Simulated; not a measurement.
Run report: C3H5B, single-point calculation

- system: C3H5B
- method: RKS PBE0-D4/def2-TZVPP

The geometry comes from this level: PBE0-D4/def2-TZVP.

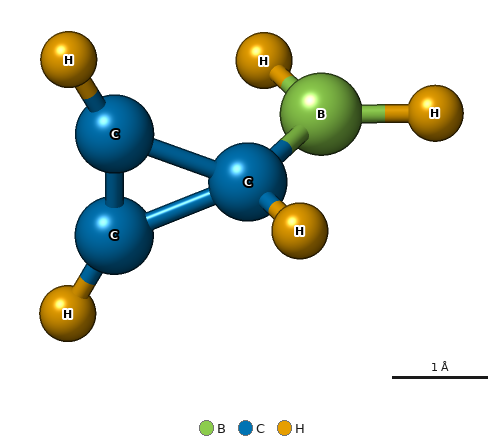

The structure (ball-and-stick view, seen at a tilt).

## The input
```yaml
crystal:
  periodic: [false, false, false]
  atoms:
    - {symbol: B, position_ang: [-0.511524, 1.170680, -0.656644]}
    - {symbol: C, position_ang: [0.489832, 0.116109, -0.198924]}
    - {symbol: C, position_ang: [0.006636, -1.318066, 0.099425]}
    - {symbol: C, position_ang: [0.261418, -0.625919, 1.134138]}
    - {symbol: H, position_ang: [-0.178003, 2.089859, -1.350865]}
    - {symbol: H, position_ang: [-1.657787, 1.080017, -0.315432]}
    - {symbol: H, position_ang: [1.533236, 0.197111, -0.509934]}
    - {symbol: H, position_ang: [-0.291419, -2.222880, -0.398118]}
    - {symbol: H, position_ang: [0.347612, -0.486910, 2.196355]}
basis:
  gaussian: {orbitals: def2-TZVPP}
hamiltonian: {xc: pbe0, dispersion: d4}
output: {orbitals: {seedname: orbitals}}
```

Command:
```bash
dft run in.yaml --threads 2 --pin off --events-out ev --progress --plain --max-ram 4352MiB
```

## Log
```
Functional definition: PBE0
  name "PBE0"
  cite "Adamo & Barone, J. Chem. Phys. 110, 6158 (1999) doi:10.1063/1.478522"
  cite "Perdew, Burke & Ernzerhof, Phys. Rev. Lett. 77, 3865 (1996) doi:10.1103/PhysRevLett.77.3865"
  parent pbe
  parameter a = 0.25
  parameter kappa = 0.804
  parameter beta = 0.06672455060314922
  exchange = (1 - a)*pbe_x(kappa = kappa, mu = beta*pi^2/3) + a*exact_x
  correlation = pbe_c(beta = beta)
1004 factors; their error is unknown
mean field evaluation 1: about -3855.4685 eV, gradient 5.1e1 eV
mean field evaluation 2: about -3852.8850 eV, gradient 5.9e1 eV
mean field evaluation 4: about -3861.7681 eV, gradient 1.8e0 eV
mean field evaluation 8: about -3861.7787 eV, gradient 4.9e-2 eV
mean field evaluation 16: about -3861.7756 eV, gradient 4.9e-5 eV
mean field -3861.77560822 eV, -141.9176359967 hartree, gradient 4.9e-5 eV, S^2 0.000000; 0 other end points of the search recorded, 0 dependent functions left out
reference -3861.77563894 eV, -141.9176371256 hartree; 14, 14 occupied and 180, 180 virtual orbitals, 1004 factors
Total energy: -3861.89390758 eV, -141.9219834177 hartree
```

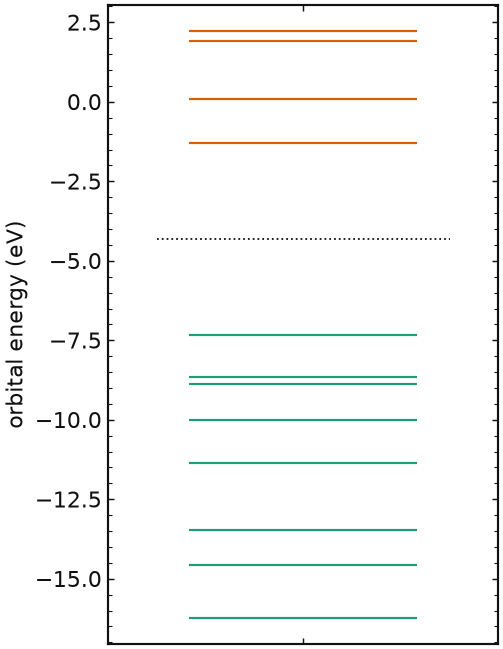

Orbital energies near the frontier; the dotted line parts filled from empty levels, and levels within 0.02 eV of each other stand side by side. Highest filled −7.34 eV, lowest empty −1.29 eV, 6.05 eV apart.

## Results in brief

| quantity | value |
| --- | --- |
| outcome | converged |
| total energy | −3861.8939 eV |
| mean-field energy | −3861.7756 eV |
| dispersion energy | −0.1183 eV |
| SCF solution under orbital rotations | stable |
| HOMO | −7.34 eV |
| LUMO | −1.29 eV |
| hardware | 2 threads of Arm Neoverse V1, 23 GiB of memory available, shared host |
| wall time | 2.6 s (CPU time 5 s) |
| peak memory | 0.36 GiB |
